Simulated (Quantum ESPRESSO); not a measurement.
# Tuning a hybrid functional on CaO (Lime)

How does the gap of CaO (Lime) depend on the share of exact exchange in a hybrid functional?

Main program and level: Quantum ESPRESSO 7.5; DFT PBE, scalar-relativistic, plane waves, PseudoDojo norm-conserving pseudopotentials, table sr-pbe-0.4.1-standard, in the first sound run; inputs show where later runs differ.

## (1) The starting structure

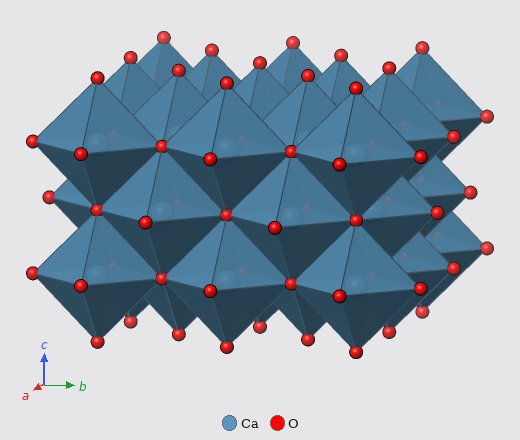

The cell as given, slightly off an axis (calcium blue, oxygen red). 2×2×1 cells are drawn. This picture shows the conventional cell, with its axes. Some periodic images of atoms are drawn too.

## (2) Ground state

The semilocal ground state, on a finer mesh, as the point of departure.

scf.in reads:

```
&CONTROL
  calculation = 'scf'
  prefix      = 'x'
  outdir      = './tmp'
  pseudo_dir  = './pseudo'
  tprnfor     = .true.
  tstress     = .true.
/
&SYSTEM
  ibrav       = 0
  nat         = 2
  ntyp        = 2
  ecutwfc     = 84.0
  occupations = 'fixed'
  nbnd        = 10
/
&ELECTRONS
  conv_thr         = 1.0d-12
  mixing_beta      = 0.7
  electron_maxstep = 100
/
ATOMIC_SPECIES
 Ca     40.0780  Ca.upf
 O      15.9990  O.upf
CELL_PARAMETERS angstrom
     0.000000000    2.406500000    2.406500000
     2.406500000    0.000000000    2.406500000
     2.406500000    2.406500000    0.000000000
ATOMIC_POSITIONS crystal
 Ca     0.000000000   0.000000000   0.000000000
 O      0.500000000   0.500000000   0.500000000
K_POINTS automatic
 8 8 8 0 0 0
```

The run is started by

```console
> OMP_NUM_THREADS=1 mpirun -n 8 pw.x -nk 8 -in scf.in > scf.out
```

The program printed:

```text
Program PWSCF v.7.5

     This program is part of the open-source Quantum ESPRESSO suite
     for quantum simulation of materials; please cite
         "P. Giannozzi et al., J. Phys.:Condens. Matter 21 395502 (2009);
         "P. Giannozzi et al., J. Phys.:Condens. Matter 29 465901 (2017);
         "P. Giannozzi et al., J. Chem. Phys. 152 154105 (2020);
     in publications or presentations arising from this work. More details at

     Message from routine setup:
     using ibrav=0 with symmetry is DISCOURAGED, use correct ibrav instead

     G-vector sticks info
     --------------------
     sticks:   dense  smooth     PW     G-vecs:    dense   smooth      PW
     Sum         955     955    295                19603    19603    3215

     Using Slab Decomposition

     bravais-lattice index     =            0
     lattice parameter (alat)  =       6.4313  a.u.
     unit-cell volume          =     188.0980 (a.u.)^3
     number of atoms/cell      =            2
     number of atomic types    =            2
     number of electrons       =        16.00
     number of Kohn-Sham states=           10
     kinetic-energy cutoff     =      84.0000  Ry
     charge density cutoff     =     336.0000  Ry
     scf convergence threshold =      1.0E-12
     mixing beta               =       0.7000
     number of iterations used =            8  plain     mixing
     Exchange-correlation= PBE
                           (   1   4   3   4   0   0   0)

     celldm(1)=   6.431314  celldm(2)=   0.000000  celldm(3)=   0.000000
     celldm(4)=   0.000000  celldm(5)=   0.000000  celldm(6)=   0.000000

     crystal axes: (cart. coord. in units of alat)
               a(1) = (   0.000000   0.707107   0.707107 )
               a(2) = (   0.707107   0.000000   0.707107 )
               a(3) = (   0.707107   0.707107   0.000000 )

     reciprocal axes: (cart. coord. in units 2 pi/alat)
               b(1) = ( -0.707107  0.707107  0.707107 )
               b(2) = (  0.707107 -0.707107  0.707107 )
               b(3) = (  0.707107  0.707107 -0.707107 )

     PseudoPot. # 1 for Ca read from file:
     ./pseudo/Ca.upf
     Pseudo is Norm-conserving + core correction, Zval = 10.0
     Using radial grid of 1766 points,  6 beta functions with:
                l(1) =   0
                l(2) =   0
                l(3) =   1
                l(4) =   1
                l(5) =   2
                l(6) =   2

     PseudoPot. # 2 for O  read from file:
     ./pseudo/O.upf
     Pseudo is Norm-conserving + core correction, Zval =  6.0
     Using radial grid of  936 points,  5 beta functions with:
                l(1) =   0
                l(2) =   0
                l(3) =   1
                l(4) =   1
                l(5) =   2

     atomic species   valence    mass     pseudopotential
     Ca               10.00    40.07800     Ca( 1.00)
     O                 6.00    15.99900     O ( 1.00)

     48 Sym. Ops., with inversion, found

   Cartesian axes

     site n.     atom                  positions (alat units)
         1        Ca     tau(   1) = (   0.0000000   0.0000000   0.0000000  )
         2        O      tau(   2) = (   0.7071068   0.7071068   0.7071068  )

     number of k points=    29
                       cart. coord. in units 2pi/alat
        k(    1) = (   0.0000000   0.0000000   0.0000000), wk =   0.0039062
        k(    2) = (   0.0883883   0.0883883  -0.0883883), wk =   0.0312500
        k(    3) = (   0.1767767   0.1767767  -0.1767767), wk =   0.0312500
        k(    4) = (   0.2651650   0.2651650  -0.2651650), wk =   0.0312500
        k(    5) = (  -0.3535534  -0.3535534   0.3535534), wk =   0.0156250
        k(    6) = (   0.1767767   0.0000000   0.0000000), wk =   0.0234375
        k(    7) = (   0.2651650   0.0883883  -0.0883883), wk =   0.0937500
        k(    8) = (   0.3535534   0.1767767  -0.1767767), wk =   0.0937500
        k(    9) = (  -0.2651650  -0.4419417   0.4419417), wk =   0.0937500
        k(   10) = (  -0.1767767  -0.3535534   0.3535534), wk =   0.0937500
        k(   11) = (  -0.0883883  -0.2651650   0.2651650), wk =   0.0937500
        k(   12) = (   0.0000000  -0.1767767   0.1767767), wk =   0.0468750
        k(   13) = (   0.3535534   0.0000000   0.0000000), wk =   0.0234375
        k(   14) = (   0.4419417   0.0883883  -0.0883883), wk =   0.0937500
        k(   15) = (  -0.1767767  -0.5303301   0.5303301), wk =   0.0937500
        k(   16) = (  -0.0883883  -0.4419417   0.4419417), wk =   0.0937500
[...]
k(   22) = (   0.3535534   0.1767767   0.0000000), wk =   0.0937500
        k(   23) = (  -0.2651650  -0.4419417   0.6187184), wk =   0.1875000
        k(   24) = (  -0.1767767  -0.3535534   0.5303301), wk =   0.0937500
        k(   25) = (  -0.1767767  -0.5303301   0.7071068), wk =   0.0937500
        k(   26) = (  -0.0883883  -0.4419417   0.6187184), wk =   0.1875000
        k(   27) = (   0.0000000  -0.3535534   0.5303301), wk =   0.0937500
        k(   28) = (  -0.7071068   0.1767767  -0.0000000), wk =   0.0468750
        k(   29) = (  -0.7071068   0.3535534   0.0000000), wk =   0.0234375

     Dense  grid:    19603 G-vectors     FFT dimensions: (  40,  40,  40)

     Initial potential from superposition of free atoms

     starting charge      15.9951, renormalised to      16.0000
     Starting wfcs are    9 randomized atomic wfcs +    1 random wfcs

     per-process dynamical memory:    18.7 Mb

     Self-consistent Calculation

     iteration #  1     ecut=    84.00 Ry     beta= 0.70
     Davidson diagonalization with overlap
     ethr =  1.00E-02,  avg # of iterations =  6.6

     total energy              =    -110.47942104 Ry
     estimated scf accuracy    <       0.53976399 Ry

     iteration #  2     ecut=    84.00 Ry     beta= 0.70
     Davidson diagonalization with overlap
     ethr =  3.37E-03,  avg # of iterations =  4.4

     total energy              =    -110.47154874 Ry
     estimated scf accuracy    <       1.58327999 Ry

     iteration #  3     ecut=    84.00 Ry     beta= 0.70
     Davidson diagonalization with overlap
     ethr =  3.37E-03,  avg # of iterations =  3.8

     total energy              =    -110.77124803 Ry
     estimated scf accuracy    <       0.00589555 Ry

     iteration #  4     ecut=    84.00 Ry     beta= 0.70
     Davidson diagonalization with overlap
     ethr =  3.68E-05,  avg # of iterations =  5.4

     total energy              =    -110.77401219 Ry
     estimated scf accuracy    <       0.00203215 Ry

     iteration #  5     ecut=    84.00 Ry     beta= 0.70
     Davidson diagonalization with overlap
     ethr =  1.27E-05,  avg # of iterations =  3.3

[...]
iteration #  7     ecut=    84.00 Ry     beta= 0.70
     Davidson diagonalization with overlap
     ethr =  2.37E-08,  avg # of iterations =  2.2

     total energy              =    -110.77445984 Ry
     estimated scf accuracy    <       0.00000055 Ry

     iteration #  8     ecut=    84.00 Ry     beta= 0.70
     Davidson diagonalization with overlap
     ethr =  3.45E-09,  avg # of iterations =  4.1

     total energy              =    -110.77446013 Ry
     estimated scf accuracy    <       0.00000038 Ry

     iteration #  9     ecut=    84.00 Ry     beta= 0.70
     Davidson diagonalization with overlap
     ethr =  2.39E-09,  avg # of iterations =  1.3

     total energy              =    -110.77446012 Ry
     estimated scf accuracy    <       0.00000010 Ry

     iteration # 10     ecut=    84.00 Ry     beta= 0.70
     Davidson diagonalization with overlap
     ethr =  6.09E-10,  avg # of iterations =  2.8

     total energy              =    -110.77446014 Ry
     estimated scf accuracy    <          4.5E-10 Ry

     iteration # 11     ecut=    84.00 Ry     beta= 0.70
     Davidson diagonalization with overlap
     ethr =  2.80E-12,  avg # of iterations =  6.2

     total energy              =    -110.77446014 Ry
     estimated scf accuracy    <          8.7E-09 Ry

     iteration # 12     ecut=    84.00 Ry     beta= 0.70
     Davidson diagonalization with overlap
     ethr =  2.80E-12,  avg # of iterations =  4.3

     total energy              =    -110.77446014 Ry
     estimated scf accuracy    <          3.9E-10 Ry

     iteration # 13     ecut=    84.00 Ry     beta= 0.70
     Davidson diagonalization with overlap
     ethr =  2.43E-12,  avg # of iterations =  3.3

     total energy              =    -110.77446014 Ry
     estimated scf accuracy    <          1.4E-11 Ry

     iteration # 14     ecut=    84.00 Ry     beta= 0.70
     Davidson diagonalization with overlap
     ethr =  1.00E-13,  avg # of iterations =  3.8

     total energy              =    -110.77446014 Ry
     estimated scf accuracy    <          1.4E-11 Ry

     iteration # 15     ecut=    84.00 Ry     beta= 0.70
     Davidson diagonalization with overlap
     ethr =  1.00E-13,  avg # of iterations =  3.1

     total energy              =    -110.77446014 Ry
     estimated scf accuracy    <          1.2E-12 Ry

     iteration # 16     ecut=    84.00 Ry     beta= 0.70
     Davidson diagonalization with overlap
     ethr =  1.00E-13,  avg # of iterations =  1.4

     End of self-consistent calculation

          k = 0.0000 0.0000 0.0000 (  2445 PWs)   bands (ev):

   -29.9285 -10.6889 -10.6889 -10.6889  -7.7172   7.7453   7.7453   7.7453
    12.4602  13.9727

          k = 0.0884 0.0884-0.0884 (  2463 PWs)   bands (ev):

   -29.9140 -10.8909 -10.6968 -10.6968  -7.5050   7.2183   7.5393   7.5393
    13.1384  13.9322

          k = 0.1768 0.1768-0.1768 (  2451 PWs)   bands (ev):

   -29.8788 -11.2995 -10.7155 -10.7155  -7.0699   6.2304   7.0974   7.0974
    13.9975  14.5875

          k = 0.2652 0.2652-0.2652 (  2455 PWs)   bands (ev):

   -29.8433 -11.6408 -10.7341 -10.7341  -6.6988   5.4352   6.7127   6.7127
    14.4446  15.8128

          k =-0.3536-0.3536 0.3536 (  2452 PWs)   bands (ev):

   -29.8285 -11.7691 -10.7418 -10.7418  -6.5570   5.1382   6.5661   6.5661
    14.7770  16.2337

          k = 0.1768 0.0000 0.0000 (  2461 PWs)   bands (ev):

   -29.9092 -10.8952 -10.7216 -10.7216  -7.4679   6.9256   7.6276   7.6276
    13.2042  13.4527

          k = 0.2652 0.0884-0.0884 (  2459 PWs)   bands (ev):

   -29.8811 -11.1788 -10.7525 -10.7386  -7.1841   6.2950   7.2724   7.3746
    13.2605  14.1749

          k = 0.3536 0.1768-0.1768 (  2445 PWs)   bands (ev):

   -29.8458 -11.4995 -10.7712 -10.7677  -6.8666   5.7276   6.7844   6.9779
    13.6443  15.2666

          k =-0.2652-0.4419 0.4419 (  2446 PWs)   bands (ev):

   -29.8241 -11.6780 -10.8043 -10.7671  -6.6789   5.3872   6.5780   6.6781
    14.4260  15.3008

          k =-0.1768-0.3536 0.3536 (  2435 PWs)   bands (ev):

   -29.8290 -11.6448 -10.8244 -10.7425  -6.6979   5.4282   6.6127   6.7177
    14.5127  15.2664

          k =-0.0884-0.2652 0.2652 (  2455 PWs)   bands (ev):

   -29.8575 -11.4183 -10.8100 -10.7117  -6.9213   5.8741   6.8080   7.0984
    13.9357  14.9561

          k = 0.0000-0.1768 0.1768 (  2449 PWs)   bands (ev):

   -29.8927 -11.1060 -10.7576 -10.6927  -7.2557   6.5831   7.1827   7.4757
    13.7566  13.8872

          k = 0.3536 0.0000 0.0000 (  2429 PWs)   bands (ev):

   -29.8631 -11.1884 -10.8004 -10.8004  -7.2026   6.0853   7.4491   7.4491
    12.4629  14.3491

          k = 0.4419 0.0884-0.0884 (  2446 PWs)   bands (ev):

   -29.8352 -11.3328 -10.8504 -10.8314  -7.1238   5.9856   7.1304   7.2621
    12.4061  15.1837

          k =-0.1768-0.5303 0.5303 (  2437 PWs)   bands (ev):

   -29.8137 -11.4511 -10.9398 -10.8276  -6.9881   5.9723   6.6756   6.9561
    13.0963  15.5789

          k =-0.0884-0.4419 0.4419 (  2437 PWs)   bands (ev):

   -29.8113 -11.4886 -11.0041 -10.7913  -6.8674   5.8026   6.6571   6.7178
    14.1866  14.9199

          k = 0.0000-0.3536 0.3536 (  2437 PWs)   bands (ev):

[...]
k = 0.5303-0.0000 0.0000 (  2438 PWs)   bands (ev):

[...]
k =-0.0884-0.6187 0.6187 (  2440 PWs)   bands (ev):

[...]
k = 0.0000-0.5303 0.5303 (  2430 PWs)   bands (ev):

[...]
k =-0.7071 0.0000 0.0000 (  2450 PWs)   bands (ev):

[...]
k = 0.3536 0.1768 0.0000 (  2456 PWs)   bands (ev):

   -29.8531 -11.3375 -10.8443 -10.7507  -7.0253   5.9500   6.9805   7.2359
    13.1273  14.8391

          k =-0.2652-0.4419 0.6187 (  2441 PWs)   bands (ev):

   -29.8249 -11.4875 -10.9076 -10.7869  -6.8834   5.7689   6.6936   6.9138
    13.6228  15.2202

          k =-0.1768-0.3536 0.5303 (  2448 PWs)   bands (ev):

   -29.8132 -11.5483 -10.9224 -10.8115  -6.8288   5.7173   6.6315   6.7068
    14.4812  14.5642

          k =-0.1768-0.5303 0.7071 (  2435 PWs)   bands (ev):

   -29.8142 -11.3384 -10.9306 -10.8830  -7.1470   6.1305   6.9469   7.1141
    12.4734  15.5591

          k =-0.0884-0.4419 0.6187 (  2440 PWs)   bands (ev):

   -29.8024 -11.3108 -11.0499 -10.9078  -7.0769   6.2706   6.6451   6.8792
    13.2615  15.1005

          k = 0.0000-0.3536 0.5303 (  2450 PWs)   bands (ev):

   -29.8069 -11.3758 -11.0536 -10.8527  -6.9664   6.0250   6.7178   6.7349
    14.1879  14.3969

          k =-0.7071 0.1768-0.0000 (  2434 PWs)   bands (ev):

   -29.7983 -11.2247 -11.0100 -10.9662  -7.2924   6.4936   6.9043   7.0888
    12.2315  16.0040

          k =-0.7071 0.3536 0.0000 (  2468 PWs)   bands (ev):

   -29.7978 -11.1007 -11.0965 -11.0965  -7.1084   6.4788   6.6927   6.6927
    14.0540  14.0540

     highest occupied, lowest unoccupied level (ev):     7.7453   11.4074

!    total energy              =    -110.77446014 Ry
     estimated scf accuracy    <          6.3E-13 Ry

     The total energy is the sum of the following terms:
     one-electron contribution =     -25.34051137 Ry
     hartree contribution      =      20.74125895 Ry
     xc contribution           =     -23.24081495 Ry
     ewald contribution        =     -82.93439277 Ry

     convergence has been achieved in  16 iterations

     Forces acting on atoms (cartesian axes, Ry/au):

     atom    1 type  1   force =    -0.00000000   -0.00000000    0.00000000
     atom    2 type  2   force =     0.00000000    0.00000000   -0.00000000

     Total force =     0.000000     Total SCF correction =     0.000000

     Computing stress (Cartesian axis) and pressure

          total   stress  (Ry/bohr**3)                   (kbar)     P=        8.88
   0.00006034  -0.00000000   0.00000000            8.88       -0.00        0.00
  -0.00000000   0.00006034  -0.00000000           -0.00        8.88       -0.00
   0.00000000  -0.00000000   0.00006034            0.00       -0.00        8.88

     Writing all to output data dir ./tmp/x.save/ :
     XML data file, charge density, pseudopotentials, collected wavefunctions

   JOB DONE.
```

It took 4.7 s on 8 MPI ranks of Intel Xeon at 2.60GHz (Ice Lake), shared host; peak memory 0.08 GiB; 36 s of CPU time.

Numbers from this step:

```yaml
free_energy: -1507.1633 eV
energy_per_atom: -753.5817 eV
volume_per_atom: 13.94 Å³
pressure: 0.8880 GPa
gap_on_the_ground_state_mesh: 3.662 eV
```

At this level the gap is 3.66 eV on the k-mesh of the self-consistent run, which can miss the band edges.

[end of part 1 of 3]

[Launcher and loader lines and one remark on files are left out of these logs.]

[Logs are printed without paths, hosts, clocks, repeated set-up lines and the standing remarks that a program may print on its own settings, such as how far it seeks lower states.]

[Hosts, paths, dates, database ids (printed as entryN), source tags and the programs' standing remarks are cut or masked in the printed files.]
